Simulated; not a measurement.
# CdS (Greenockite): G0W0 against the exchange fraction of its start, part 2 of 2

Aim: G0W0 for CdS (Greenockite) as the exact-exchange fraction of the start is raised.

G0W0 on a series of starts, plane waves, PAW. Known limits of the many-body steps: not at the basis limit; no spin-orbit coupling.

So far. Step 5 (Start PBE with 30 % screened exact exchange): Against the run with 6×6×4 mesh, 415 empty bands, screening to 150 eV, PAW set soft_1 files on PBE with 10 % screened exact exchange, the gap moves by +0.43 eV, while the start moved by +0.85 eV.

### 6. Start PBE with 40 % screened exact exchange

This step: G0W0 on PBE, screened, (fraction 0.4, omega 0.2078 1/A), plane waves, PAW; PAW set soft_1.

Contents of input.yaml:

```yaml
crystal:
  lattice:
    - [4.137, 0.0, 0.0]
    - [-2.0685, 3.5827470955, 0.0]
    - [0.0, 0.0, 6.7144]
  atoms:
    - { symbol: Cd, position: [0.6666666667, 0.3333333333, 0.0] }
    - { symbol: Cd, position: [0.3333333333, 0.6666666667, 0.5] }
    - { symbol: S, position: [0.6666666667, 0.3333333333, 0.375] }
    - { symbol: S, position: [0.3333333333, 0.6666666667, 0.875] }
kpoints:
  mp_grid: { grid: [6, 6, 4] }
hamiltonian:
  xc:
    exchange: pbe
    correlation: pbe
    exx: { coeff: 0.4, omega: 0.2078 }
  pseudopotentials: { kind: paw, paw: { folder: soft_1 } }
scf:
  occupations: { method: fixed }
gw:
  n_empty_bands: 415
  ecut_chi: 150.0
  qp_bands: [v2, c2]
  qp_kpoints: band_edges
  screening: { model: contour_deformation }
```

Command:

```sh
> dft run input.yaml --threads 3 --pin off --max-ram 92160MiB --backend cuda --events-out ev --progress --plain --runs-dir out --devices 1 --max-vram 13GiB
```

Numbers of over 12 decimals in the logs are rounded to 6 here.

Output:

```text
GPUs: using 1 of 1 available (devices: 1).
[...]
GPU FFT provider: cuFFT
GPU libraries: cuBLAS 13.8.2, cuFFT 12.4.0, cuSOLVER 12.3.4
Crystal: 4 atoms, lattice volume = 99.520 Å³
Basis set: ecut = 420 eV, 1943 PW (Γ)
Bands: 32, of which v1, the nominal top of the filled ones, is band 26 counted from 1 (25 counted from 0)
Symmetry: 12 space group operations
[...]
k-points: 21 of 144 (time reversal used)
[...]
1    27      9.5470    -8.4700    -3.4986   -11.9148  0.8353     9.4932     9.4932  root
     1    28     10.4768    -7.4921    -3.7560   -11.2395  0.8377    10.4683    10.4683  root
[...]
20    25      4.5691   -19.0224     1.8976   -16.9775  0.7990     4.4214     4.4217  root
    20    26      4.5691   -19.0224     1.8976   -16.9775  0.7990     4.4214     4.4217  root
    20    27     12.0875    -7.5001    -3.8946   -11.4237  0.8330    12.1165    12.1165  root
    20    28     12.0875    -7.5001    -3.8946   -11.4237  0.8330    12.1165    12.1165  root
[key lines of the parts left out:]
Free energy (F): -18329.904846 eV
Fermi energy:    5.809953 eV
```

Elapsed: 93 s, on 1 × NVIDIA H100 80GB HBM3 (shared by 6 runs) with 3 threads of AMD EPYC 7R13 (Zen 3), shared host; peak memory 2.5 GiB.

Numbers from this step:

| Item | Value |
| --- | --- |
| bands summed | 441 |
| RPA ε∞ on this mesh (eigenvalues) | 3.921, 3.921, 3.946 |
| plane waves in the screening matrix | 391 |
| G0W0 gap on the mesh | 2.922 eV |
| k of the valence top | 0, 0, 0 |
| k of the conduction bottom | 0, 0, 0 |
| starting gap on the mesh | 2.907 eV |
| least direct G0W0 gap on the computed points | 2.922 eV |

Against the run with 6×6×4 mesh, 415 empty bands, screening to 150 eV, PAW set soft_1 files on PBE with 30 % screened exact exchange, the gap moves by +0.21 eV, while the start moved by +0.45 eV.

### 7. Start PBE with 60 % screened exact exchange

This step: G0W0 on PBE, screened, (fraction 0.6, omega 0.2078 1/A), plane waves, PAW; PAW set soft_1.

input.yaml: that of step 6 with these lines changed.

```diff
@@ -16,3 +16,3 @@
     correlation: pbe
-    exx: { coeff: 0.4, omega: 0.2078 }
+    exx: { coeff: 0.6, omega: 0.2078 }
   pseudopotentials: { kind: paw, paw: { folder: soft_1 } }
```

Output:

```text
GPUs: using 1 of 1 available (devices: 1).
[...]
GPU FFT provider: cuFFT
GPU libraries: cuBLAS 13.8.2, cuFFT 12.4.0, cuSOLVER 12.3.4
Crystal: 4 atoms, lattice volume = 99.520 Å³
Basis set: ecut = 420 eV, 1943 PW (Γ)
Bands: 32, of which v1, the nominal top of the filled ones, is band 26 counted from 1 (25 counted from 0)
Symmetry: 12 space group operations
[...]
k-points: 21 of 144 (time reversal used)
[...]
1    27      9.8849    -7.9419    -3.4367   -11.1799  0.8525     9.6865     9.6863  root
     1    28     10.8707    -7.1837    -3.6216   -10.6274  0.8544    10.6930    10.6928  root
[...]
20    25      3.9499   -18.9580     1.7181   -17.5173  0.8194     4.2266     4.2272  root
    20    26      3.9499   -18.9580     1.7181   -17.5173  0.8194     4.2266     4.2272  root
    20    27     12.4962    -7.1079    -3.7134   -10.6680  0.8510    12.3430    12.3429  root
    20    28     12.4962    -7.1079    -3.7134   -10.6680  0.8510    12.3430    12.3429  root
[key lines of the parts left out:]
Free energy (F): -18337.213242 eV
Fermi energy:    5.238058 eV
```

Wall time 2.4 min (1 × NVIDIA H100 80GB HBM3 (shared by 6 runs) with 3 threads); peak memory 2.5 GiB; 3.3 min of CPU time.

This step gave:

| Item | Value |
| --- | --- |
| bands summed | 441 |
| RPA ε∞ on this mesh (eigenvalues) | 3.414, 3.414, 3.444 |
| plane waves in the screening matrix | 391 |
| G0W0 gap on the mesh | 3.318 eV |
| k of the valence top | 0, 0, 0 |
| k of the conduction bottom | 0, 0, 0 |
| starting gap on the mesh | 3.836 eV |
| least direct G0W0 gap on the computed points | 3.318 eV |

Against the run with 6×6×4 mesh, 415 empty bands, screening to 150 eV, PAW set soft_1 files on PBE with 40 % screened exact exchange, the gap moves by +0.40 eV, while the start moved by +0.93 eV.

### 8. The series

All with 6×6×4 mesh, 415 empty bands, screening to 150 eV, PAW set soft_1 files. The hybrids mix exact exchange into PBE, at short range alone; the row at zero is PBE. Times are wall times on 1 × NVIDIA H100 80GB HBM3 (shared by 6 runs) with 3 threads of AMD EPYC 7R13 (Zen 3), shared host, good to a factor of about two.

```
exact-exchange fraction  starting gap (eV)  G0W0 gap (eV)  shift (eV)  mean RPA ε∞     time
                      0               1.22           2.05       +0.83         6.30     53 s
                   0.05               1.41           2.17       +0.76         5.75     87 s
                    0.1               1.61           2.28       +0.67         5.33     73 s
                    0.3               2.46           2.72       +0.26         4.27     88 s
                    0.4               2.91           2.92       +0.02         3.93     93 s
                    0.6               3.84           3.32       −0.52         3.42  2.4 min
```

The parts of the quasiparticle energy at the two band edges (eV; QP = start + Σx + Σc − Vxc):

```
                                  run               edge  start      Σx     Σc     Vxc     Z    QP
                                  PBE        valence top   6.87  -20.87   2.06  -18.08  0.75  6.14
                                  PBE  conduction bottom   8.08   -8.77  -3.59  -12.46  0.79  8.18
PBE with 60 % screened exact exchange        valence top   5.24  -20.41   1.56  -19.13  0.83  5.52
PBE with 60 % screened exact exchange  conduction bottom   9.07   -7.50  -3.43  -10.69  0.86  8.84
```

For a hybrid start, Vxc holds its share of exact exchange.

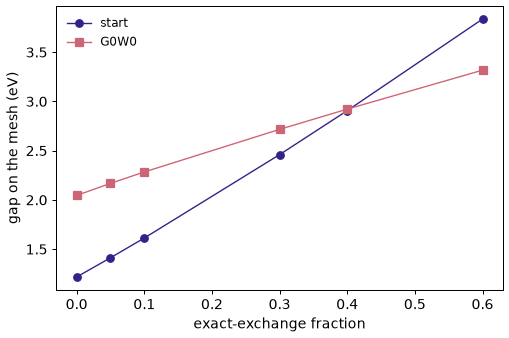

Starting and G0W0 gaps against the exact-exchange fraction.

### 9. What came out

- PBE: start 1.22 eV, G0W0 2.05 eV
- PBE with 5 % screened exact exchange: start 1.41 eV, G0W0 2.17 eV
- PBE with 10 % screened exact exchange: start 1.61 eV, G0W0 2.28 eV
- PBE with 30 % screened exact exchange: start 2.46 eV, G0W0 2.72 eV
- PBE with 40 % screened exact exchange: start 2.91 eV, G0W0 2.92 eV
- PBE with 60 % screened exact exchange: start 3.84 eV, G0W0 3.32 eV
- known limits: not at the basis limit; no spin-orbit coupling

In words: From 0 to 0.6 the starting gap changes by +2.62 eV and the G0W0 gap by +1.27 eV, while the mean ε∞ goes from 6.30 to 3.42. The correction changes sign near 0.41, where start and G0W0 agree at about 2.93 eV. Against experiment, by G0W0@PBE: the direct gap of 2.05 eV lies −0.39 eV from the measured 2.44 eV (direct, 2023); the direct gap of 2.05 eV lies −0.55 eV from the measured 2.5963 ± 0.0002 eV (exciton, quoted 2008); the direct gap of 2.05 eV lies −0.54 eV from the measured 2.5809 ± 0.0002 eV (exciton, quoted 2008). An exciton line or allowed optical edge lies below the quasiparticle gap by the binding energy; a forbidden edge can push the onset above it. The fundamental gap at the top of the series is 3.32 eV. These are gaps on a coarse mesh. The calculation has static nuclei and no excitons; a measured gap holds zero-point and thermal motion, which mostly lowers it. Against the values above the computed gap that would widen the miss. Too strong a screening could explain it: the start's gap is only 1.22 eV, and one shot does not repair that. Bands and cutoff are finite, so the gap is not at the basis limit. The miss can reach some tenths of an eV and take either sign; the mesh is an error of its own. The many-body steps are scalar-relativistic: spin-orbit coupling is not in them.

[Paths, hosts, dates, memory and timing lines, banners, echoed tables and standing remarks are left out of the program output.]

[Logs are printed without paths, hosts, clocks, repeated set-up lines and the standing remarks that a program may print on its own settings, such as how far it seeks lower states.]

[Runs of the session that timed out or met a known fault of the program may be left out.]

[Cells called generated may have been cut or substituted from an entry of the Crystallography Open Database or the Materials Project.]

[Hosts, paths, dates, database ids (printed as entryN), source tags and the programs' standing remarks are cut or masked in the printed files.]
